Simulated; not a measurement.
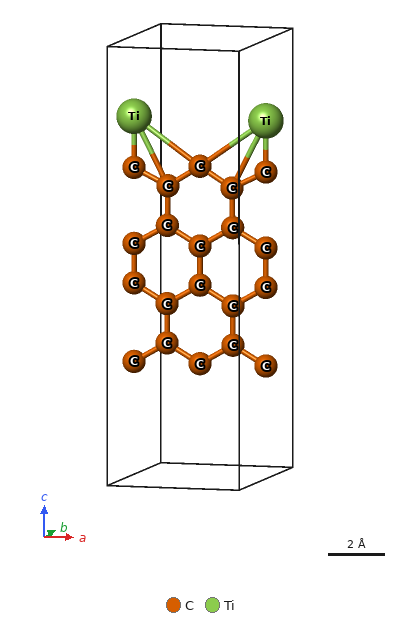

**Figure 1.** The structure as given in the input (ball-and-stick view of the cell of the calculation, with the vacuum cut short, seen slightly off an axis). An atom can appear more than once, as a periodic image.

Single-point calculation of TiC₁₆ (part 1 of 2)

The run: single-point calculation of TiC₁₆ (slab, 17 atoms in the cell). Method and program: DFT LDA, scalar-relativistic, plane waves, PAW, spin-polarised.

The structure derives from a Materials Project entry. It belongs to a series of runs on one base structure; here: Ti at a top C site. Figures and captions count atoms from 1; the log counts them from 0 in places.

## Input file
```yaml
crystal:
  lattice:
    - [4.91234032, 0.0, 0.0]
    - [0.0, 8.52380336, 0.0]
    - [0.0, 0.0, 26.4503524755]
  atoms:
    - { symbol: C, position: [0.5, 0.0, 0.3213567762], spin: -0.47 }
    - { symbol: C, position: [1.0, 0.0, 0.3213567762], spin: -0.46 }
    - { symbol: C, position: [0.25, 0.0, 0.3481630465] }
    - { symbol: C, position: [0.75, 0.0, 0.3481630465] }
    - { symbol: C, position: [0.25, 0.0, 0.4017755776] }
    - { symbol: C, position: [0.75, 0.0, 0.4017755776] }
    - { symbol: C, position: [0.0, 0.0, 0.4285818478] }
    - { symbol: C, position: [0.5, 0.0, 0.4285818478] }
    - { symbol: C, position: [0.5, 0.0, 0.4819098112] }
    - { symbol: C, position: [1.0, 0.0, 0.4823790035] }
    - { symbol: C, position: [0.2524463303, 0.0, 0.5085365746] }
    - { symbol: C, position: [0.7475536697, 0.0, 0.5085365746] }
    - { symbol: C, position: [0.2568432776, 0.0, 0.5626434791] }
    - { symbol: C, position: [0.7431567224, 0.0, 0.5626434791] }
    - { symbol: C, position: [0.0, 0.0, 0.5860934075] }
    - { symbol: C, position: [0.5, 0.0, 0.5907708514] }
    - { symbol: Ti, position: [0.0, 0.0, 0.6558678578], spin: 0.87 }
basis:
  ecutwfc: 600.0
  fft_grid_basis: typed
kpoints:
  mp_grid: { grid: [12, 7, 1] }
hamiltonian:
  xc: lda
  pseudopotentials: { kind: paw }
scf:
  occupations: { method: gaussian, width: 0.1 }
output:
  forces: true
  eigenvalues: true
  populations: true
  band_densities:
    - { e_range: [-2.0, -1.0] }
    - { e_range: [-1.0, -0.5] }
    - { e_range: [-0.5, -0.25] }
    - { e_range: [-0.25, 0.0] }
    - { e_range: [0.0, 0.25] }
    - { e_range: [0.25, 0.5] }
    - { e_range: [0.5, 1.0] }
    - { e_range: [1.0, 1.5] }
  band_residual_tolerance: 1.0e-05
  write_potential: true
  elf: true
  write_density: true
  volumetric_format: npy
efield:
  axis: 3
  dipole_correction: true
  ramp_width: 0.04
magnetization:
  spin_polarized: true
checkpoint:
  read: start.run
  write: ck
  compress: false
  write_wavefunctions: false
  write_every: 100000
```

Launch command:
```bash
dft run input.yaml --threads 4 --pin off --max-ram 8847MiB --backend cpu --events-out ev --progress --plain --runs-dir out
```

## Output
```
Warning: checkpoint.read: spin seed differs: saved 7b6150e4bcf7…, current 59e4c7b6f967…; the loaded state replaces the seed-built initial guess (but the starting_ns of a DFT+U solve that opens without the state's occupation matrices), so the run may converge into the producing seed's basin, or, where the symmetry group that follows from this deck's starting moments and starting_ns does not hold the saved magnetisation, lose that magnetisation at its first build. Where atoms have moved since the state was saved, this difference can also decide whether moments are moved with them. A self-consistent run of this deck without the state starts from its starting moments and, under a DFT+U term, its starting_ns
Engine: dft, aarch64-unknown-linux-gnu
Pseudopotentials: kind: paw
Pseudopotential: C, paw, valence charge 4, recommended cutoff 420 eV (normal), C.paw
Pseudopotential: Ti, paw, valence charge 12, recommended cutoff 420 eV (normal), Ti.paw
Functional definition: SPW92
  exchange = slater_x
  correlation = pw_c
Crystal: 17 atoms, lattice volume = 1107.524 Å³
Basis set: ecut = 600 eV, 36901 PW (Γ)
Bands: 56, of which v1, the nominal top of the filled ones, is band 38 counted from 1 (37 counted from 0)
Symmetry: 4 space group operations
k-points: 28 of 84
Non-local potential: C, projectors of the file, l = 0: 2, l = 1: 2, l = 2: 1
Non-local potential: Ti, projectors of the file, l = 0: 3, l = 1: 2, l = 2: 3, l = 3: 1
PAW form: soft (Blöchl's): semilocal exchange-correlation on the pseudo side does not see the compensation charge
PAW frozen core: C, regenerated for the run's functional, and the local potential with it (the file was generated under x = pbe(κ = 0.804, μ = 0.2195149727645171), c = pbe(β = 0.06672455060314922))
PAW frozen core: Ti, regenerated for the run's functional, and the local potential with it (the file was generated under x = pbe(κ = 0.804, μ = 0.2195149727645171), c = pbe(β = 0.06672455060314922))
PAW one-centre angular grid: C, 110 points (default); XC on 64 Gauss nodes
PAW one-centre angular grid: Ti, 590 points (default); XC on 64 Gauss nodes
Initial density: read from a saved state, or passed on in memory by an earlier SCF of this step, an earlier step, the calling program or the single point that the run made first
Stability of the state it starts from, as read at its close in the collinear treatment: not read negative (Ritz values of 1 − χ₀K, real part plus size of imaginary part, from 0.57 to 1.1, by its mixing steps under the symmetry group of the SCF that read it); its run was given moments
Starting moments: Σ|m| = 1.8 μB on 3 of 17 sites; this step starts from the density that it was given
Initial wavefunctions: pseudopotential atomic-orbital guess
Functional: x = slater, c = lda
iter 1 solved again at ethr=2.55e-5 eV; its pass at ethr=3.10e-3 eV (dr2=1.94e-2 eV) is discarded
SCF iter   1: F=—  HF=-6323.225249 eV  |F-HF|=—  |Δ(HF+E_count)|=         —  Δρ=7.21e-4 (↑7.21e-4 ↓3.45e-4)  dr2=1.54e-2  dr2_m=2.08e-3  M=-0.833 μB ∫|m|=4.626 μB  β_m=1.20  ethr=2.55e-5  p=0.508 e·Å  D=8.30e-2 V/Å  ΔV_dip=-2.19 eV  dr2_dipole=1.01e-3  V_vac-E_F(+/−)=3.07/5.27 eV  ⟨swp⟩=4.1  Hψ=28604  notcnv=0  defer=1
efield: sawtooth ramp at fractional position 0.9800 (handed on by an earlier solve), width 0.0400; the density the first Hamiltonian is built on has a dipole p = 0.508 e·Å; the dipole correction subtracts the counter field D = 8.30e-2 V/Å, which shifts the + side's vacuum level by -2.19 eV against the − side's; the planar-averaged density in the ramp window peaks in size at 4.5e-8 e/Å³
preconditioner: auto → LDOS  [metal: Δε(μ)=0.036 eV  Ē_g=10.727 eV  σ=0.100 eV  W_gap=0.20  n_scr=104 (ndim 8)  ℏωp=9.1 eV  f_vac=0.761  D(μ)=8.90/eV (n_scr^D=28)]
spin=Collinear: LDOS preconditioning applied to the charge; magnetization (m = ρ↑ − ρ↓) channel mixes plain (no charge-response kernel on spin).
SCF iter   2: F=—  HF=-6323.224520 eV  |F-HF|=—  |Δ(HF+E_count)|=   7.29e-4  Δρ=3.25e-4 (↑2.55e-4 ↓3.25e-4)  dr2=8.39e-3  dr2_m=4.57e-5  M=-0.832 μB ∫|m|=4.631 μB  β_m=0.32  ethr=2.03e-5  p=0.507 e·Å  D=8.29e-2 V/Å  ΔV_dip=-2.19 eV  dr2_dipole=8.48e-4  V_vac-E_F(+/−)=3.09/5.28 eV  ⟨swp⟩=1.0  Hψ=3163  notcnv=0  defer=1
density mixer auto → msr1: a metal under ldos (density of states about μ 0.94 of a free-electron gas's, 104 screened modes)
SCF iter   3: F=—  HF=-6323.224019 eV  |F-HF|=—  |Δ(HF+E_count)|=   5.01e-4  Δρ=3.55e-4 (↑1.46e-4 ↓3.55e-4)  dr2=3.90e-3  dr2_m=3.10e-4  M=-0.832 μB ∫|m|=4.627 μB  β_m=0.66  ethr=1.10e-5  p=0.508 e·Å  D=8.30e-2 V/Å  ΔV_dip=-2.19 eV  dr2_dipole=4.30e-4  V_vac-E_F(+/−)=3.09/5.29 eV  ⟨swp⟩=1.0  Hψ=3106  notcnv=0  defer=1
SCF iter   4: F=—  HF=-6323.224363 eV  |F-HF|=—  |Δ(HF+E_count)|=   3.44e-4  Δρ=2.22e-4 (↑2.22e-4 ↓9.90e-5)  dr2=1.83e-3  dr2_m=1.69e-4  M=-0.833 μB ∫|m|=4.591 μB  β_m=0.62  ethr=5.13e-6  p=0.509 e·Å  D=8.32e-2 V/Å  ΔV_dip=-2.20 eV  dr2_dipole=5.79e-4  V_vac-E_F(+/−)=3.08/5.28 eV  ⟨swp⟩=1.6  Hψ=3606  notcnv=0  defer=1
SCF iter   5: F=—  HF=-6323.224356 eV  |F-HF|=—  |Δ(HF+E_count)|=   6.95e-6  Δρ=2.70e-4 (↑2.70e-4 ↓4.01e-5)  dr2=3.75e-3  dr2_m=1.99e-4  M=-0.833 μB ∫|m|=4.578 μB  β_m=0.81  ethr=2.41e-6  p=0.510 e·Å  D=8.33e-2 V/Å  ΔV_dip=-2.20 eV  dr2_dipole=1.44e-3  V_vac-E_F(+/−)=3.08/5.28 eV  ⟨swp⟩=1.6  Hψ=3436  notcnv=0  defer=1
SCF iter   6: F=—  HF=-6323.224422 eV  |F-HF|=—  |Δ(HF+E_count)|=   6.61e-5  Δρ=3.42e-4 (↑3.42e-4 ↓5.01e-5)  dr2=7.81e-3  dr2_m=2.42e-4  M=-0.833 μB ∫|m|=4.562 μB  β_m=0.70  ethr=2.41e-6  p=0.511 e·Å  D=8.34e-2 V/Å  ΔV_dip=-2.21 eV  dr2_dipole=2.96e-3  V_vac-E_F(+/−)=3.08/5.28 eV  ⟨swp⟩=1.0  Hψ=3085  notcnv=0  defer=1
SCF iter   7: F=-6323.211371 eV  HF=-6323.224601 eV  |F-HF|=1.32e-2  |Δ(HF+E_count)|=   1.79e-4  Δρ=3.38e-4 (↑3.38e-4 ↓1.46e-4)  dr2=1.02e-2  dr2_m=1.29e-4  M=-0.833 μB ∫|m|=4.547 μB  β_m=0.53  ethr=2.41e-6  p=0.511 e·Å  D=8.35e-2 V/Å  ΔV_dip=-2.21 eV  dr2_dipole=3.91e-3  V_vac-E_F(+/−)=3.08/5.29 eV  ⟨swp⟩=2.4  Hψ=4474  notcnv=0  defer=1
SCF iter   8: F=-6323.196492 eV  HF=-6323.224526 eV  |F-HF|=2.80e-2  |Δ(HF+E_count)|=   7.44e-5  Δρ=4.24e-4 (↑4.24e-4 ↓2.33e-4)  dr2=2.15e-2  dr2_m=1.21e-4  M=-0.832 μB ∫|m|=4.516 μB  β_m=0.40  ethr=2.41e-6  p=0.513 e·Å  D=8.37e-2 V/Å  ΔV_dip=-2.22 eV  dr2_dipole=8.23e-3  V_vac-E_F(+/−)=3.08/5.30 eV  ⟨swp⟩=1.8  Hψ=3718  notcnv=0  defer=1  recentre
SCF iter   9: F=-6323.207822 eV  HF=-6323.224675 eV  |F-HF|=1.69e-2  |Δ(HF+E_count)|=   1.48e-4  Δρ=3.48e-4 (↑3.48e-4 ↓2.30e-4)  dr2=1.34e-2  dr2_m=6.83e-5  M=-0.832 μB ∫|m|=4.533 μB  β_m=0.35  ethr=2.41e-6  p=0.513 e·Å  D=8.38e-2 V/Å  ΔV_dip=-2.22 eV  dr2_dipole=4.71e-3  V_vac-E_F(+/−)=3.08/5.30 eV  ⟨swp⟩=2.0  Hψ=4509  notcnv=0  defer=1
SCF iter  10: F=-6323.221603 eV  HF=-6323.224490 eV  |F-HF|=2.89e-3  |Δ(HF+E_count)|=   1.85e-4  Δρ=1.96e-4 (↑1.96e-4 ↓1.26e-4)  dr2=2.52e-3  dr2_m=4.19e-5  M=-0.833 μB ∫|m|=4.574 μB  β_m=0.77  ethr=2.41e-6  p=0.511 e·Å  D=8.35e-2 V/Å  ΔV_dip=-2.21 eV  dr2_dipole=8.57e-4  V_vac-E_F(+/−)=3.08/5.29 eV  ⟨swp⟩=2.1  Hψ=3985  notcnv=0  defer=1
SCF iter  11: F=-6323.219142 eV  HF=-6323.224503 eV  |F-HF|=5.36e-3  |Δ(HF+E_count)|=   1.32e-5  Δρ=2.21e-4 (↑2.21e-4 ↓9.27e-5)  dr2=4.26e-3  dr2_m=5.91e-5  M=-0.833 μB ∫|m|=4.567 μB  β_m=0.89  ethr=2.41e-6  p=0.513 e·Å  D=8.38e-2 V/Å  ΔV_dip=-2.22 eV  dr2_dipole=1.50e-3  V_vac-E_F(+/−)=3.08/5.29 eV  ⟨swp⟩=2.4  Hψ=4210  notcnv=0  defer=1
SCF iter  12: F=-6323.224211 eV  HF=-6323.224445 eV  |F-HF|=2.34e-4  |Δ(HF+E_count)|=   5.82e-5  Δρ=7.84e-5 (↑7.66e-5 ↓7.84e-5)  dr2=3.15e-4  dr2_m=1.12e-5  M=-0.833 μB ∫|m|=4.597 μB  β_m=0.81  ethr=2.41e-6  p=0.515 e·Å  D=8.41e-2 V/Å  ΔV_dip=-2.22 eV  dr2_dipole=1.07e-5  V_vac-E_F(+/−)=3.07/5.30 eV  ⟨swp⟩=1.0  Hψ=3061  notcnv=0  defer=1
SCF iter  13: F=-6323.224200 eV  HF=-6323.224438 eV  |F-HF|=2.38e-4  |Δ(HF+E_count)|=   7.08e-6  Δρ=5.81e-5 (↑5.81e-5 ↓4.63e-5)  dr2=2.20e-4  dr2_m=1.23e-5  M=-0.833 μB ∫|m|=4.601 μB  β_m=0.74  ethr=4.14e-7  p=0.514 e·Å  D=8.40e-2 V/Å  ΔV_dip=-2.22 eV  dr2_dipole=5.98e-5  V_vac-E_F(+/−)=3.07/5.29 eV  ⟨swp⟩=2.0  Hψ=4401  notcnv=0  defer=1
SCF iter  14: F=-6323.224442 eV  HF=-6323.224444 eV  |F-HF|=1.71e-6  |Δ(HF+E_count)|=   5.90e-6  Δρ=2.83e-5 (↑2.83e-5 ↓2.21e-5)  dr2=1.11e-5  dr2_m=4.68e-6  M=-0.833 μB ∫|m|=4.598 μB  β_m=0.72  ethr=2.90e-7  p=0.513 e·Å  D=8.39e-2 V/Å  ΔV_dip=-2.22 eV  dr2_dipole=1.30e-6  V_vac-E_F(+/−)=3.07/5.29 eV  ⟨swp⟩=1.7  Hψ=3519  notcnv=0  defer=1
SCF iter  15: F=-6323.224435 eV  HF=-6323.224455 eV  |F-HF|=1.92e-5  |Δ(HF+E_count)|=   1.08e-5  Δρ=3.75e-5 (↑3.75e-5 ↓7.62e-6)  dr2=2.94e-5  dr2_m=3.76e-6  M=-0.833 μB ∫|m|=4.597 μB  β_m=0.72  ethr=1.46e-8  p=0.513 e·Å  D=8.38e-2 V/Å  ΔV_dip=-2.22 eV  dr2_dipole=2.07e-6  V_vac-E_F(+/−)=3.07/5.29 eV  ⟨swp⟩=2.0  Hψ=4852  notcnv=0  defer=1
SCF iter  16: F=-6323.224421 eV  HF=-6323.224458 eV  |F-HF|=3.69e-5  |Δ(HF+E_count)|=   3.10e-6  Δρ=4.07e-5 (↑4.07e-5 ↓8.56e-6)  dr2=4.83e-5  dr2_m=2.96e-6  M=-0.833 μB ∫|m|=4.596 μB  β_m=0.86  ethr=1.46e-8  p=0.513 e·Å  D=8.38e-2 V/Å  ΔV_dip=-2.22 eV  dr2_dipole=4.43e-6  V_vac-E_F(+/−)=3.07/5.29 eV  ⟨swp⟩=2.0  Hψ=4552  notcnv=0  defer=1
SCF iter  17: F=-6323.224222 eV  HF=-6323.224456 eV  |F-HF|=2.34e-4  |Δ(HF+E_count)|=   1.96e-6  Δρ=5.96e-5 (↑5.96e-5 ↓1.89e-5)  dr2=1.94e-4  dr2_m=8.99e-6  M=-0.833 μB ∫|m|=4.602 μB  β_m=0.86  ethr=1.46e-8  p=0.513 e·Å  D=8.39e-2 V/Å  ΔV_dip=-2.22 eV  dr2_dipole=6.46e-5  V_vac-E_F(+/−)=3.07/5.29 eV  ⟨swp⟩=2.5  Hψ=4994  notcnv=0  defer=1  recentre
SCF iter  18: F=-6323.224364 eV  HF=-6323.224456 eV  |F-HF|=9.15e-5  |Δ(HF+E_count)|=   1.44e-7  Δρ=4.11e-5 (↑4.11e-5 ↓1.86e-5)  dr2=9.06e-5  dr2_m=1.98e-6  M=-0.833 μB ∫|m|=4.600 μB  β_m=0.86  ethr=1.46e-8  p=0.513 e·Å  D=8.38e-2 V/Å  ΔV_dip=-2.22 eV  dr2_dipole=1.84e-5  V_vac-E_F(+/−)=3.07/5.29 eV  ⟨swp⟩=2.0  Hψ=4605  notcnv=0  defer=1  recentre
SCF iter  19: F=-6323.224411 eV  HF=-6323.224457 eV  |F-HF|=4.58e-5  |Δ(HF+E_count)|=   1.10e-6  Δρ=3.72e-5 (↑3.72e-5 ↓1.38e-5)  dr2=5.49e-5  dr2_m=1.55e-6  M=-0.833 μB ∫|m|=4.599 μB  β_m=0.93  ethr=1.46e-8  p=0.513 e·Å  D=8.38e-2 V/Å  ΔV_dip=-2.22 eV  dr2_dipole=6.17e-6  V_vac-E_F(+/−)=3.07/5.29 eV  ⟨swp⟩=1.6  Hψ=3396  notcnv=0  defer=1
SCF iter  20: F=-6323.224345 eV  HF=-6323.224457 eV  |F-HF|=1.12e-4  |Δ(HF+E_count)|=   5.16e-7  Δρ=4.04e-5 (↑4.04e-5 ↓2.00e-5)  dr2=1.05e-4  dr2_m=1.75e-6  M=-0.833 μB ∫|m|=4.601 μB  β_m=0.93  ethr=1.46e-8  p=0.513 e·Å  D=8.38e-2 V/Å  ΔV_dip=-2.22 eV  dr2_dipole=2.38e-5  V_vac-E_F(+/−)=3.07/5.29 eV  ⟨swp⟩=2.2  Hψ=4477  notcnv=0  defer=1  recentre
SCF iter  21: F=-6323.224206 eV  HF=-6323.224456 eV  |F-HF|=2.50e-4  |Δ(HF+E_count)|=   1.92e-6  Δρ=5.16e-5 (↑5.16e-5 ↓1.69e-5)  dr2=1.99e-4  dr2_m=4.00e-6  M=-0.833 μB ∫|m|=4.604 μB  β_m=0.93  ethr=1.46e-8  p=0.513 e·Å  D=8.38e-2 V/Å  ΔV_dip=-2.22 eV  dr2_dipole=6.72e-5  V_vac-E_F(+/−)=3.07/5.29 eV  ⟨swp⟩=2.0  Hψ=4644  notcnv=0  defer=1  recentre
SCF iter  22: F=-6323.224391 eV  HF=-6323.224457 eV  |F-HF|=6.59e-5  |Δ(HF+E_count)|=   9.81e-7  Δρ=3.34e-5 (↑3.34e-5 ↓1.74e-5)  dr2=6.65e-5  dr2_m=7.97e-7  M=-0.833 μB ∫|m|=4.600 μB  β_m=0.97  ethr=1.46e-8  p=0.513 e·Å  D=8.38e-2 V/Å  ΔV_dip=-2.22 eV  dr2_dipole=1.23e-5  V_vac-E_F(+/−)=3.07/5.29 eV  ⟨swp⟩=2.0  Hψ=4457  notcnv=0  defer=1
SCF iter  23: F=-6323.224447 eV  HF=-6323.224455 eV  |F-HF|=7.82e-6  |Δ(HF+E_count)|=   1.61e-6  Δρ=1.93e-5 (↑1.93e-5 ↓9.63e-6)  dr2=1.14e-5  dr2_m=8.40e-7  M=-0.833 μB ∫|m|=4.598 μB  β_m=0.98  ethr=1.46e-8  p=0.512 e·Å  D=8.37e-2 V/Å  ΔV_dip=-2.21 eV  dr2_dipole=6.16e-7  V_vac-E_F(+/−)=3.07/5.29 eV  ⟨swp⟩=2.0  Hψ=4452  notcnv=0  defer=1
SCF iter  24: F=-6323.224380 eV  HF=-6323.224455 eV  |F-HF|=7.49e-5  |Δ(HF+E_count)|=   3.02e-7  Δρ=3.30e-5 (↑3.30e-5 ↓5.61e-6)  dr2=5.85e-5  dr2_m=3.03e-6  M=-0.833 μB ∫|m|=4.595 μB  β_m=0.98  ethr=1.46e-8  p=0.512 e·Å  D=8.37e-2 V/Å  ΔV_dip=-2.21 eV  dr2_dipole=2.17e-5  V_vac-E_F(+/−)=3.07/5.29 eV  ⟨swp⟩=2.1  Hψ=4122  notcnv=0  defer=1  recentre
SCF iter  25: F=-6323.224408 eV  HF=-6323.224456 eV  |F-HF|=4.77e-5  |Δ(HF+E_count)|=   4.96e-7  Δρ=2.49e-5 (↑2.49e-5 ↓1.09e-5)  dr2=4.05e-5  dr2_m=1.15e-6  M=-0.833 μB ∫|m|=4.595 μB  β_m=0.98  ethr=1.46e-8  p=0.513 e·Å  D=8.37e-2 V/Å  ΔV_dip=-2.21 eV  dr2_dipole=1.15e-5  V_vac-E_F(+/−)=3.07/5.29 eV  ⟨swp⟩=2.0  Hψ=4436  notcnv=0  defer=1  recentre
SCF iter  26: F=-6323.224449 eV  HF=-6323.224454 eV  |F-HF|=4.40e-6  |Δ(HF+E_count)|=   2.03e-6  Δρ=1.18e-5 (↑8.91e-6 ↓1.18e-5)  dr2=6.67e-6  dr2_m=9.72e-8  M=-0.833 μB ∫|m|=4.597 μB  β_m=0.78  ethr=1.46e-8  p=0.513 e·Å  D=8.38e-2 V/Å  ΔV_dip=-2.22 eV  dr2_dipole=1.02e-7  V_vac-E_F(+/−)=3.07/5.29 eV  ⟨swp⟩=2.1  Hψ=4240  notcnv=0  defer=1
SCF iter  27: F=-6323.224453 eV  HF=-6323.224453 eV  |F-HF|=1.04e-7  |Δ(HF+E_count)|=   9.75e-7  Δρ=1.15e-5 (↑1.15e-5 ↓7.46e-6)  dr2=1.71e-6  dr2_m=8.05e-7  M=-0.833 μB ∫|m|=4.597 μB  β_m=0.87  ethr=8.78e-9  p=0.513 e·Å  D=8.38e-2 V/Å  ΔV_dip=-2.22 eV  dr2_dipole=2.39e-7  V_vac-E_F(+/−)=3.07/5.29 eV  ⟨swp⟩=2.0  Hψ=4487  notcnv=0  defer=1
SCF iter  28: F=-6323.224448 eV  HF=-6323.224455 eV  |F-HF|=6.26e-6  |Δ(HF+E_count)|=   1.93e-6  Δρ=1.11e-5 (↑1.11e-5 ↓1.80e-6)  dr2=5.33e-6  dr2_m=3.44e-7  M=-0.833 μB ∫|m|=4.597 μB  β_m=0.94  ethr=2.25e-9  p=0.513 e·Å  D=8.38e-2 V/Å  ΔV_dip=-2.22 eV  dr2_dipole=1.74e-6  V_vac-E_F(+/−)=3.07/5.29 eV  ⟨swp⟩=2.5  Hψ=4449  notcnv=0  defer=1  recentre
SCF iter  29: F=-6323.224453 eV  HF=-6323.224454 eV  |F-HF|=9.42e-7  |Δ(HF+E_count)|=   3.46e-7  Δρ=7.69e-6 (↑7.69e-6 ↓5.38e-6)  dr2=1.70e-6  dr2_m=2.27e-7  M=-0.833 μB ∫|m|=4.597 μB  β_m=0.58  ethr=2.25e-9  p=0.513 e·Å  D=8.38e-2 V/Å  ΔV_dip=-2.22 eV  dr2_dipole=3.00e-8  V_vac-E_F(+/−)=3.07/5.29 eV  ⟨swp⟩=2.0  Hψ=4294  notcnv=0  defer=1
SCF iter  30: F=-6323.224455 eV  HF=-6323.224455 eV  |F-HF|=5.53e-8  |Δ(HF+E_count)|=   3.70e-7  Δρ=2.39e-6 (↑2.39e-6 ↓1.52e-6)  dr2=1.37e-7  dr2_m=2.39e-8  M=-0.833 μB ∫|m|=4.597 μB  β_m=0.79  ethr=2.24e-9  p=0.513 e·Å  D=8.38e-2 V/Å  ΔV_dip=-2.22 eV  dr2_dipole=4.89e-9  V_vac-E_F(+/−)=3.07/5.29 eV  ⟨swp⟩=2.3  Hψ=4544  notcnv=0  defer=1
iter 31 met the thresholds in force, and the SCF goes on: an eigenvalue changes by 1.27 meV, over its tolerance of 0.50 meV (output.eigenvalues, Limitations)
SCF iter  31: F=-6323.224455 eV  HF=-6323.224455 eV  |F-HF|=4.93e-8  |Δ(HF+E_count)|=   5.43e-8  Δρ=9.87e-7 (↑9.87e-7 ↓3.27e-7)  dr2=4.19e-8  dr2_m=3.28e-9  M=-0.833 μB ∫|m|=4.597 μB  β_m=0.86  ethr=1.32e-10  p=0.513 e·Å  D=8.38e-2 V/Å  ΔV_dip=-2.22 eV  dr2_dipole=1.55e-8  V_vac-E_F(+/−)=3.07/5.29 eV  ⟨swp⟩=30.5  Hψ=28519  notcnv=0
SCF iter  32: F=-6323.224455 eV  HF=-6323.224455 eV  |F-HF|=8.05e-10  |Δ(HF+E_count)|=   2.08e-9  Δρ=3.34e-7 (↑3.34e-7 ↓1.97e-7)  dr2=2.30e-9  dr2_m=2.44e-10  M=-0.833 μB ∫|m|=4.597 μB  ethr=5.51e-11  p=0.513 e·Å  D=8.38e-2 V/Å  ΔV_dip=-2.22 eV  dr2_dipole=1.68e-10  V_vac-E_F(+/−)=3.07/5.29 eV  ⟨swp⟩=13.2  Hψ=21163  notcnv=0
SCF 1 converged in 32 iterations: F = -6323.224455 eV  dr2 = 2.30e-9
  greatest PAW one-centre occupation: 0.999 electrons in one spin orbital (limit 2), on the Ti atom at site 16 (counted from 0), in its partial waves of l = 0
```

Time and hardware: the run behind this (17 atoms in its input) took 11 min (wall time) on 4 threads of Arm Neoverse V2, with a peak memory of 5.5 GiB. The host was shared, and the program was a development build.
